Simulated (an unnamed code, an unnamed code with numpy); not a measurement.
# CsLuS2: pressure against V/V0, fitted and tested on a withheld row

System: CsLuS2, 1 Cs, 1 Lu and 2 S in the cell, space group R-3m. Cell as run: a = 8.229, b = 8.229, c = 8.229 Å, angles 27.8, 27.8, 27.8°, 4 atoms. From the study “CsLuS2: band edges against volume”.

Method: DFT PBEsol, scalar-relativistic, plane waves, PAW (unnamed code). Settings shared by all rows: cutoff 420 eV, 9×9×9 k-mesh. A parabola through the 4 points from -2.4 to 3.3 GPa with the conduction minimum at F gives a gap of 1.85 eV and a slope of -60 meV/GPa at zero pressure. Semilocal functionals usually give gaps that are too small, and light masses that are too light along with them. Spin–orbit coupling is left out, which can shift and split bands of the heavier elements.

The table, with one value held back:

```tsv
V/V0	pressure (GPa)
0.85	?
0.9	6.24
0.94	3.34
0.97	1.54
1.03	-1.31
1.06	-2.43
```

Choose a law, fit it, and give the withheld pressure (V/V0 = 0.85).

**Law.** The bulk modulus is B = −dP/d ln V, and it changes with volume, so the pressure is fitted as a parabola in u = ln(V/0.97). In symbols, P = c0 + c1 u + c2 u², with pressure in GPa.

**Fit.** Least squares on 5 rows gives c0 = 1.5381, c1 = -54.3954 and c2 = 110.521.

```tsv
V/V0	u	computed	fit	computed − fit
0.9	-0.074901	6.24	6.232	0.008
0.94	-0.031416	3.34	3.356	-0.016
0.97	0	1.54	1.538	0.002
1.03	0.060018	-1.31	-1.328	0.018
1.06	0.088728	-2.43	-2.418	-0.012
```

At V = 0.97, where u = 0, the slope gives B = −dP/d ln V = 54.4 GPa. The fit crosses zero pressure at u = 0.0301, V = 0.9997.

**Prediction.** At V/V0 = 0.85, u = -0.13206, so the law predicts 10.649 GPa. The computed value is 10.80 GPa, 0.151 above the prediction (1.4 % of it). The row lies beyond the fitted rows, so this is an extrapolation. The miss is 12 times the rms residual of the fit, 0.013.

So the prediction fails: the law follows the fitted rows but not this one.

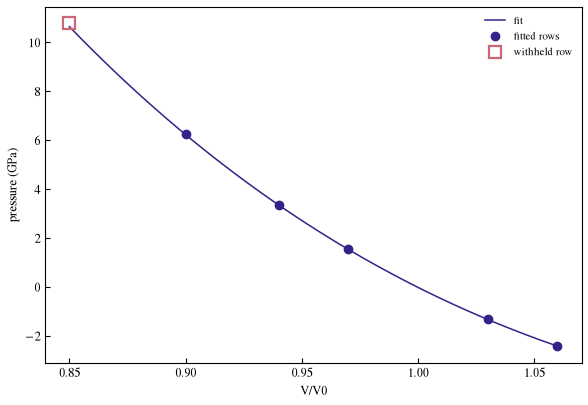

The rows, the fitted law and the withheld row.

Measured cost of this study's runs, whether or not they are used above (unnamed code, PBEsol, CsLuS2, 4 atoms, cutoff 420 eV), all on 4 threads of Arm Neoverse V1, shared host:

| run | k-mesh | dense mesh | runs | wall time |
| --- | --- | --- | --- | --- |
| SCF | 6×6×6 | – | 1 | 2.1 s |
| cell relaxation | 9×9×9 | – | 8 | 15 to 33 s each |
| SCF, dense-mesh levels and bands, from a saved state | 9×9×9 | 12×12×12 | 5 | 9.6 to 11 s each |
| SCF and states at listed k-points, from a saved state | 9×9×9 | – | 6 | 6.6 to 9 s each |
| SCF, dense-mesh levels and bands, from a saved state | 9×9×9 | 18×18×18 | 1 | 20 s |

[Launcher and loader lines and one remark on files are left out of these logs.]

[Logs are printed without paths, hosts, clocks, repeated set-up lines and the standing remarks that a program may print on its own settings, such as how far it seeks lower states.]

[Hosts, paths, dates, database ids (printed as entryN), source tags and the programs' standing remarks are cut or masked in the printed files.]
